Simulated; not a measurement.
# Run report: CrSBr, single-point calculation

System: CrSBr (Pmmn, 6 atoms in the cell).
Method: DFT PBEsol, scalar-relativistic, plane waves, PAW, spin-polarised.

The structure derives from a Materials Project entry. It belongs to a series of runs on one base structure; here: structure listed in a database for this formula (Pmmn, No. 59). Figures and captions count atoms from 1; the log counts them from 0 in places.

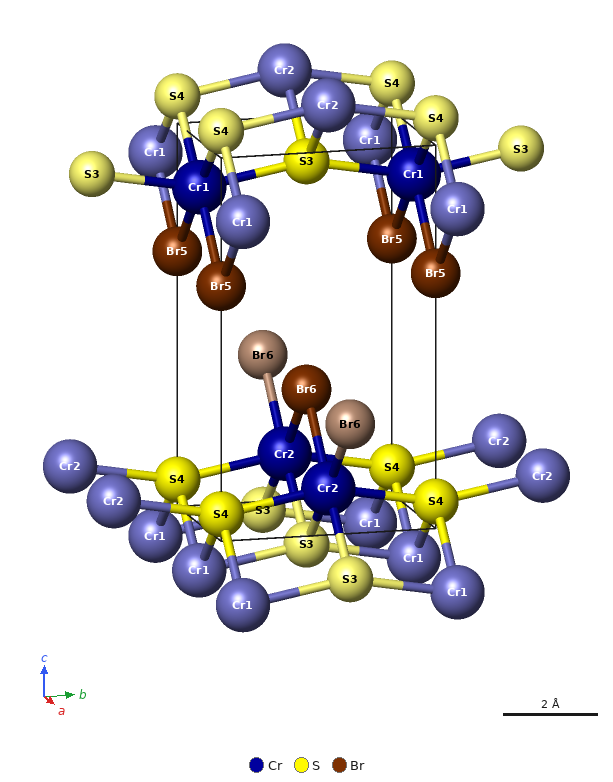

**Figure 1.** The structure as given in the input (ball-and-stick view of the cell of the calculation, seen slightly off an axis; neighbours outside the cell are drawn fainter; atoms are numbered from 1 in the order of the input). An atom can appear more than once, as a periodic image. Near neighbours in the periodic cell (some may lie outside the picture): Cr has 2 Br at 2.51 Å and 4 S at 2.39 to 2.42 Å; S has 4 Cr at 2.39 to 2.42 Å; Br has 2 Cr at 2.51 Å.

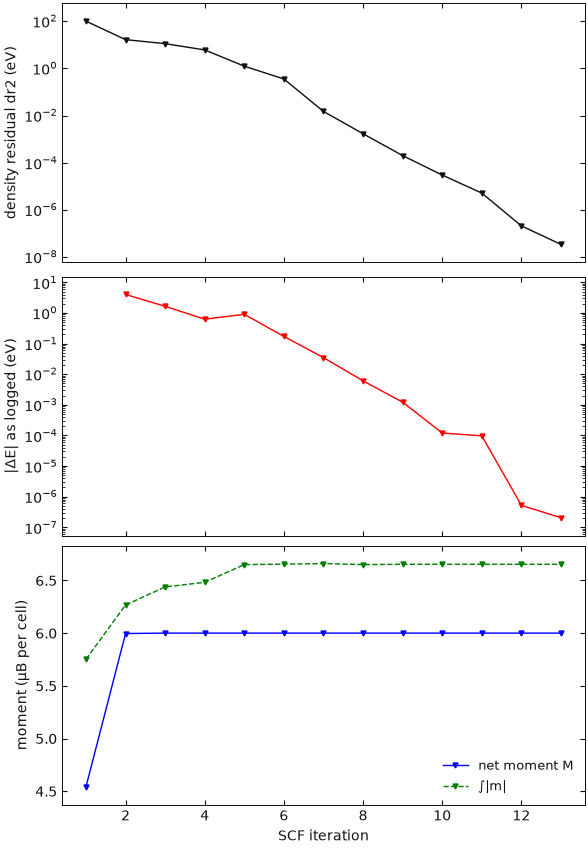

**Figure 2.** Convergence of the self-consistent field: density residual dr2, size of the energy change and magnetic moment against the SCF iteration. The residual falls at every step. The net moment goes from 4.5 to 6.0 μB per cell.

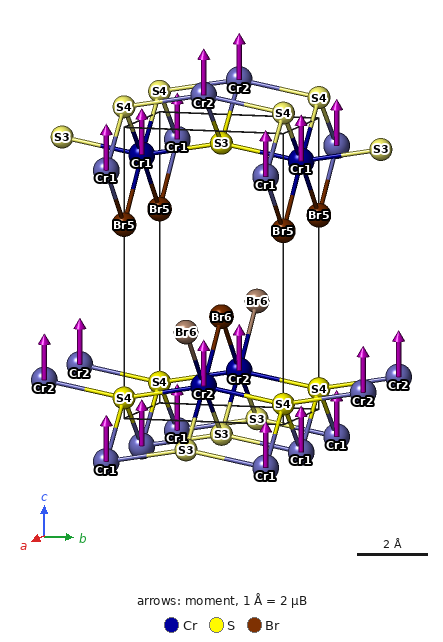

**Figure 3.** Magnetic moments of the sites as pink arrows (ball-and-stick view of the cell of the calculation, seen slightly off an axis; neighbours outside the cell are drawn fainter; atoms are numbered from 1 in the order of the input); small moments hardly show. The run is collinear, so the axis drawn is arbitrary. Site moments: Cr1, Cr2 (2.70 μB); S3, S4 (−0.10 μB). They are counted near the atoms and needn't add up to the moment of the cell.

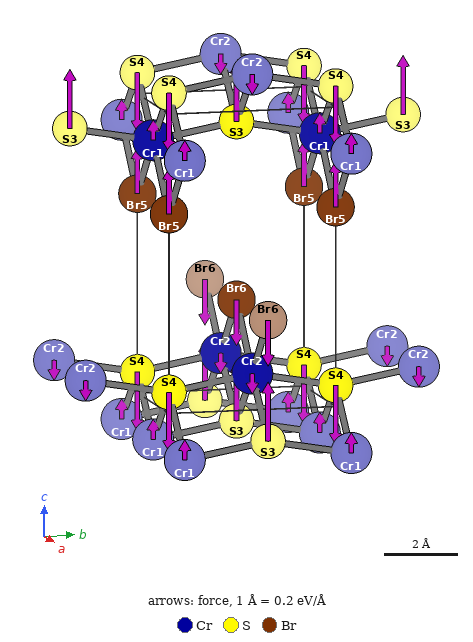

**Figure 4.** Forces on the atoms as pink arrows (ball-and-stick view of the cell of the calculation, seen slightly off an axis; neighbours outside the cell are drawn fainter; atoms are numbered from 1 in the order of the input). The largest act on S3, S4 (0.34 eV/Å); Br5, Br6 (0.26 eV/Å); Cr1, Cr2 (0.12 eV/Å). The geometry is not a stationary point of this energy.

The input and output of the run follow.

## Input
```yaml
crystal:
  lattice:
    - [3.54045614, 0.0, 0.0]
    - [0.0, 4.75547185, 0.0]
    - [0.0, 0.0, 8.39404235]
  atoms:
    - { symbol: Cr, position: [0.5, 0.0, 0.8787434], spin: 3.0 }
    - { symbol: Cr, position: [0.0, 0.5, 0.1212566], spin: 3.0 }
    - { symbol: S, position: [0.5, 0.5, 0.92950143] }
    - { symbol: S, position: [0.0, 0.0, 0.07049857] }
    - { symbol: Br, position: [0.0, 0.0, 0.66595786] }
    - { symbol: Br, position: [0.5, 0.5, 0.33404214] }
basis:
  ecutwfc: 420
kpoints:
  mp_grid: { grid: [6, 4, 2] }
hamiltonian:
  xc: pbesol
scf:
  occupations: { method: gaussian, width: 0.1 }
  lower_state_search: "off"
output:
  forces: true
  stress: true
  eigenvalues: true
  populations: true
magnetization:
  spin_polarized: true
```

Command:
```bash
dft run input.yaml --threads 1 --pin off --max-ram 2560MiB --backend cpu --events-out ev --progress --plain --runs-dir out
```

## Log
```
Engine: dft, aarch64-unknown-linux-gnu
Pseudopotentials: kind: paw
Pseudopotential: Cr, paw, valence charge 14, recommended cutoff 420 eV (normal), Cr.paw
Pseudopotential: S, paw, valence charge 6, recommended cutoff 420 eV (normal), S.paw
Pseudopotential: Br, paw, valence charge 7, recommended cutoff 420 eV (normal), Br.paw
Functional definition: PBEsol
  exchange = pbesol_x
  correlation = pbesol_c
Crystal: 6 atoms, lattice volume = 141.327 Å³
Basis set: ecut = 420 eV, 2721 PW (Γ), exchange–correlation on 48×64×120 points (8 copies of the dense FFT grid, shifted against one another)
Bands: 36, of which v1, the nominal top of the filled ones, is band 27 counted from 1 (26 counted from 0)
Symmetry: 8 space group operations
Space group: Pmmn (ITA 59), of the structure as read, at distance tolerance 5.2e-5 Å
Magnetic group: BNS 59.405 (UNI 503), of the structure as read, at distance tolerance 5.2e-5 Å
k-points: 24 of 48
Non-local potential: Cr, projectors of the file, l = 0: 3, l = 1: 2, l = 2: 3, l = 3: 1
Non-local potential: S, projectors of the file, l = 0: 2, l = 1: 2, l = 2: 2
Non-local potential: Br, projectors of the file, l = 0: 2, l = 1: 2, l = 2: 2
PAW form: soft (Blöchl's): semilocal exchange-correlation on the pseudo side does not see the compensation charge
PAW frozen core: Cr, regenerated for the run's functional, and the local potential with it (the file was generated under x = pbe(κ = 0.804, μ = 0.2195149727645171), c = pbe(β = 0.06672455060314922))
PAW frozen core: S, regenerated for the run's functional, and the local potential with it (the file was generated under x = pbe(κ = 0.804, μ = 0.2195149727645171), c = pbe(β = 0.06672455060314922))
PAW frozen core: Br, regenerated for the run's functional, and the local potential with it (the file was generated under x = pbe(κ = 0.804, μ = 0.2195149727645171), c = pbe(β = 0.06672455060314922))
PAW one-centre angular grid: Cr, 590 points (default); XC on 64 Gauss nodes
PAW one-centre angular grid: S, 110 points (default); XC on 64 Gauss nodes
PAW one-centre angular grid: Br, 110 points (default); XC on 64 Gauss nodes
Initial density: superposition of atomic densities (chi_scale 0.1, normalization cell, long waves kept (reshape's long-wave potential 0.92 eV rms))
Starting moments: Σ|m| = 6 μB on 2 of 6 sites
Initial wavefunctions: pseudopotential atomic-orbital guess
Functional: x = pbesol(κ = 0.804, μ = 0.12345679012345678), c = pbesol(β = 0.046)
SCF iter   1: F=—  HF=-13952.832812 eV  |F-HF|=—  |Δ(HF+E_count)|=         —  Δρ=6.21e-2 (↑6.21e-2 ↓5.68e-2)  dr2=1.01e2  dr2_m=1.28e-1  M=4.542 μB ∫|m|=5.752 μB  β_m=0.30  ethr=3.10e-3  ⟨swp⟩=9.1  Hψ=8555  notcnv=0
preconditioner: auto → Kerker (q_TF=auto, 2.324 Å⁻¹)  [metal: Δε(μ)=0.017 eV  Ē_g=7.616 eV  σ=0.100 eV  W_gap=0.09  n_scr=30 (ndim 8)  ℏωp=19.3 eV  f_vac=0.092  D(μ)=7.60/eV (n_scr^D=66)]
spin=Collinear: Kerker preconditioning applied to the charge; magnetization (m = ρ↑ − ρ↓) channel mixes plain (no charge-response kernel on spin).
SCF iter   2: F=—  HF=-13948.816476 eV  |F-HF|=—  |Δ(HF+E_count)|=    4.02e0  Δρ=4.22e-2 (↑3.86e-2 ↓4.22e-2)  dr2=1.66e1  dr2_m=2.09e-1  M=5.996 μB ∫|m|=6.267 μB  β_m=0.30  ethr=3.10e-3  ⟨swp⟩=3.0  Hψ=3944  notcnv=0  defer=88
Mixer restart at iter 2: flushing history
spin-set hold released at iteration 2 (the charge has settled, or the pull on large starting moments outlasts its swing): the magnetisation degrees of freedom join the quasi-Newton model from the next iteration; the mixer history was flushed
SCF iter   3: F=—  HF=-13947.171094 eV  |F-HF|=—  |Δ(HF+E_count)|=    1.65e0  Δρ=2.16e-2 (↑2.03e-2 ↓2.16e-2)  dr2=1.12e1  dr2_m=2.77e-1  M=6.000 μB ∫|m|=6.438 μB  β_m=0.37  ethr=3.10e-3  ⟨swp⟩=3.0  Hψ=3789  notcnv=0  defer=81
SCF iter   4: F=—  HF=-13946.545540 eV  |F-HF|=—  |Δ(HF+E_count)|=   6.26e-1  Δρ=1.64e-2 (↑1.41e-2 ↓1.64e-2)  dr2=6.07e0  dr2_m=1.37e-1  M=6.000 μB ∫|m|=6.482 μB  β_m=0.68  ethr=3.10e-3  ⟨swp⟩=2.1  Hψ=2235  notcnv=0  defer=80
SCF iter   5: F=—  HF=-13945.639872 eV  |F-HF|=—  |Δ(HF+E_count)|=   9.06e-1  Δρ=7.44e-3 (↑7.44e-3 ↓5.33e-3)  dr2=1.24e0  dr2_m=3.90e-3  M=6.000 μB ∫|m|=6.650 μB  β_m=0.77  ethr=3.10e-3  ⟨swp⟩=2.3  Hψ=2906  notcnv=0  defer=80
SCF iter   6: F=—  HF=-13945.469208 eV  |F-HF|=—  |Δ(HF+E_count)|=   1.71e-1  Δρ=3.62e-3 (↑3.62e-3 ↓3.27e-3)  dr2=3.55e-1  dr2_m=1.45e-3  M=6.000 μB ∫|m|=6.654 μB  β_m=0.88  ethr=2.29e-3  ⟨swp⟩=2.1  Hψ=2337  notcnv=0  defer=80
SCF iter   7: F=—  HF=-13945.434299 eV  |F-HF|=—  |Δ(HF+E_count)|=   3.49e-2  Δρ=1.55e-3 (↑1.55e-3 ↓1.16e-3)  dr2=1.49e-2  dr2_m=2.99e-4  M=6.000 μB ∫|m|=6.660 μB  β_m=0.94  ethr=6.58e-4  ⟨swp⟩=2.4  Hψ=2691  notcnv=0  defer=80
SCF iter   8: F=—  HF=-13945.440369 eV  |F-HF|=—  |Δ(HF+E_count)|=   6.07e-3  Δρ=5.14e-4 (↑5.14e-4 ↓4.52e-4)  dr2=1.69e-3  dr2_m=1.36e-5  M=6.000 μB ∫|m|=6.650 μB  β_m=0.97  ethr=2.76e-5  ⟨swp⟩=2.1  Hψ=2756  notcnv=0  defer=80
SCF iter   9: F=—  HF=-13945.441586 eV  |F-HF|=—  |Δ(HF+E_count)|=   1.22e-3  Δρ=1.66e-4 (↑1.66e-4 ↓1.17e-4)  dr2=1.99e-4  dr2_m=3.05e-6  M=6.000 μB ∫|m|=6.653 μB  β_m=0.97  ethr=3.13e-6  ⟨swp⟩=2.0  Hψ=2406  notcnv=0  defer=80
SCF iter  10: F=—  HF=-13945.441705 eV  |F-HF|=—  |Δ(HF+E_count)|=   1.20e-4  Δρ=6.31e-5 (↑6.31e-5 ↓4.23e-5)  dr2=2.98e-5  dr2_m=5.32e-7  M=6.000 μB ∫|m|=6.653 μB  β_m=0.99  ethr=3.68e-7  ⟨swp⟩=2.0  Hψ=2351  notcnv=0  defer=80
SCF iter  11: F=—  HF=-13945.441802 eV  |F-HF|=—  |Δ(HF+E_count)|=   9.69e-5  Δρ=4.13e-5 (↑4.13e-5 ↓1.73e-5)  dr2=5.11e-6  dr2_m=2.49e-7  M=6.000 μB ∫|m|=6.653 μB  β_m=0.97  ethr=5.51e-8  ⟨swp⟩=2.0  Hψ=2450  notcnv=0  defer=80
SCF iter  12: F=—  HF=-13945.441803 eV  |F-HF|=—  |Δ(HF+E_count)|=   5.20e-7  Δρ=5.42e-6 (↑5.42e-6 ↓4.59e-6)  dr2=2.07e-7  dr2_m=3.85e-9  M=6.000 μB ∫|m|=6.653 μB  β_m=0.99  ethr=9.46e-9  ⟨swp⟩=2.3  Hψ=2368  notcnv=0  defer=80
SCF iter  13: F=-13945.441803 eV  HF=-13945.441803 eV  |F-HF|=1.90e-8  |Δ(HF+E_count)|=   2.05e-7  Δρ=1.96e-6 (↑1.96e-6 ↓1.50e-6)  dr2=3.40e-8  dr2_m=3.03e-10  M=6.000 μB ∫|m|=6.653 μB  ethr=1.85e-10  ⟨swp⟩=13.0  Hψ=8307  notcnv=0
SCF 1 converged in 13 iterations: F = -13945.441803 eV  dr2 = 3.40e-8
  greatest PAW one-centre occupation: 1.000 electrons in one spin orbital (limit 2), on the Cr atom at site 1 (counted from 0), in its partial waves of l = 0
SCF converged after 13 iterations
Magnetization: 6.0000 μB (30.0000 up, 24.0000 down)
Absolute magnetization: 6.6494 μB (∫|ρ↑−ρ↓|, with the PAW one-centre terms)
Spin contamination: 0.1263 ħ² per cell (⟨S²⟩ above its minimum at these occupations)
Per-site moments (μB) at R_I (Å): [(2.7025298418892376, 0.9869464738661129), (2.702529841889239, 0.9869464738661129), (-0.0982607232807962, 0.9869464738661129), (-0.09826072328079606, 0.9869464738661129), (0.008609436235662024, 1.0373346386238878), (0.0086094362356619, 1.0373346386238878)]
Free energy (F): -13945.441803 eV
Harris-Foulkes:  -13945.441803 eV  (|F-HF|=1.90e-8)
Internal energy: -13945.441456 eV  (E = F + TS)
E sigma→0 (E₀):  -13945.441629 eV
Entropy (-TS):   -0.000347 eV (-0.058 meV/atom)
Fermi energy:    5.703555 eV
--- Per-component energies (eV) ---
  E_band       = -688.761773
  E_kinetic    = 1160.422620
  E_local      = -6830.971544  (includes V_loc(G=0)·N_el)
  E_nonlocal   = 364.374178
  E_hartree    = 2932.561991
  E_xc         = -988.785494
  E_vxc        = -732.578535  (∫ρ·V_xc dr)
  E_paw        = -7912.421828  (= ΣΔE_a)
  E_vpaw       = -515.121243  (= ΣTr[D̂ρ^β])
  E_aug_tail   = 0.000734  (compensation charges beyond the density's cutoff)
  E_ewald      = -2671.250551
  E_core_change = 0.628438  (= ΣΔE_core)
  E_smearing   = -0.000347  (= −TS)
  E_closure    = -0.000000  (closes the sum)
  Σ components = -13945.441803   (vs F -13945.441803, Δ=0.00e0)
--- Forces (eV/Å), atoms counted from 1 ---
  atom   1  Cr     0.00000000     0.00000000     0.11840087
  atom   2  Cr     0.00000000     0.00000000    -0.11840087
  atom   3  S      0.00000000     0.00000000     0.33618778
  atom   4  S      0.00000000     0.00000000    -0.33618778
  atom   5  Br     0.00000000     0.00000000     0.26165635
  atom   6  Br     0.00000000     0.00000000    -0.26165635
  max |Σ_I F_I| component: 0.00e0 eV/Å
--- Stress (GPa, compression-positive) ---
       -3.055341       0.000000       0.000000
        0.000000      -3.058921       0.000000
        0.000000       0.000000      -2.443293
  P = ⅓ Tr σ = -2.8525 GPa (-28.525 kbar)
--- Band table (eV; the first three rows and the last of 48) ---
  k-point 0 ↑: bands = ["-67.0318", "-67.0305", "-38.5326", "-38.5219", "-38.5030", "-38.4951", "-38.4630", "-38.4580", "-9.5133", "-9.2161", "-8.0991", "-6.4508", "0.0415", "0.5037", "1.1315", "1.7845", "2.3998", "2.6001", "2.7176", "2.7287", "3.3204", "3.9081", "3.9355", "4.1931", "4.3881", "4.4732", "4.5616", "4.7919", "5.2872", "5.3880", "5.9555", "6.0073", "7.3031", "7.4375", "10.1455", "10.2611"]
  k-point 1 ↑: bands = ["-67.0318", "-67.0305", "-38.5326", "-38.5219", "-38.5030", "-38.4951", "-38.4630", "-38.4580", "-9.3909", "-9.3646", "-8.0694", "-6.4506", "0.0443", "0.3195", "1.4110", "1.7922", "2.3559", "2.4423", "2.9030", "3.0219", "3.4012", "3.4167", "3.9356", "4.2272", "4.3881", "4.4642", "4.4731", "4.6960", "5.0736", "5.5862", "5.8441", "6.1085", "7.3856", "7.4038", "10.5548", "11.3616"]
  k-point 2 ↑: bands = ["-67.0316", "-67.0307", "-38.5319", "-38.5247", "-38.5010", "-38.4957", "-38.4623", "-38.4587", "-9.4318", "-9.2281", "-7.8829", "-6.6849", "-0.2803", "0.8742", "0.9296", "1.8275", "2.2660", "2.2734", "2.5765", "2.6748", "3.3255", "3.5197", "3.6698", "3.8306", "4.3113", "4.6684", "4.7037", "4.9200", "4.9451", "4.9911", "6.8099", "7.4080", "7.5499", "7.5507", "10.7253", "10.9961"]
  k-point 23 ↓: bands = ["-64.0747", "-64.0747", "-35.6207", "-35.6207", "-35.6012", "-35.6012", "-35.5493", "-35.5493", "-8.8755", "-8.8755", "-6.8644", "-6.8644", "-0.1789", "-0.1789", "1.3940", "1.3940", "2.1839", "2.1839", "2.6146", "2.6146", "2.8294", "2.8294", "3.7226", "3.7226", "7.1431", "7.1431", "7.6256", "7.6256", "7.7622", "7.7622", "8.8835", "8.8835", "9.0469", "9.0469", "12.1683", "12.1683"]
--- Löwdin populations: 6 sites ---
  site symbol       q [e]    m [muB]
     0     Cr     13.3160     3.0664
     1     Cr     13.3160     3.0664
     2      S      6.3170    -0.1487
     3      S      6.3170    -0.1487
     4     Br      7.2050     0.0358
     5     Br      7.2050     0.0358
  spilling = 0.005999 (of n_electrons = 54.000000)
```

## File populations.tsv
```
# site	symbol	l	j	q_up	q_dn
# orbitals = lowdin
# n_electrons = 54.000000
# spilling = 0.005999
0	Cr	0_3S	-	0.997408	0.997658
0	Cr	0_4S	-	0.293575	0.241522
0	Cr	1_3P	-	2.997982	2.998252
0	Cr	2_3D	-	3.902217	0.887396
1	Cr	0_3S	-	0.997408	0.997658
1	Cr	0_4S	-	0.293575	0.241522
1	Cr	1_3P	-	2.997982	2.998252
1	Cr	2_3D	-	3.902217	0.887396
2	S	0_3S	-	0.866290	0.867220
2	S	1_3P	-	2.217861	2.365597
3	S	0_3S	-	0.866290	0.867220
3	S	1_3P	-	2.217861	2.365597
4	Br	0_4S	-	0.944746	0.938812
4	Br	1_4P	-	2.675677	2.645810
5	Br	0_4S	-	0.944746	0.938812
5	Br	1_4P	-	2.675677	2.645810
```

## Summary

| quantity | value |
| --- | --- |
| outcome | converged |
| space group (tolerance 0.01 Å) | Pmmn (59) |
| electrons treated | 54 |
| free energy | −13945.4418 eV |
| Fermi energy | 5.704 eV |
| gap on the k-point mesh | 0.26 eV |
| net moment of the cell | 6.00 μB |
| integrated absolute moment | 6.65 μB |
| pressure | −2.85 GPa |
| largest force (length of the vector) | 0.336 eV/Å |
| hardware | 1 thread of Arm Neoverse V1, 24 GiB of memory available, shared host |
| wall time | 24 s |
| peak memory | 0.49 GiB |

Semilocal DFT without U tends to delocalise the d electrons of such compounds and to underestimate the gap.
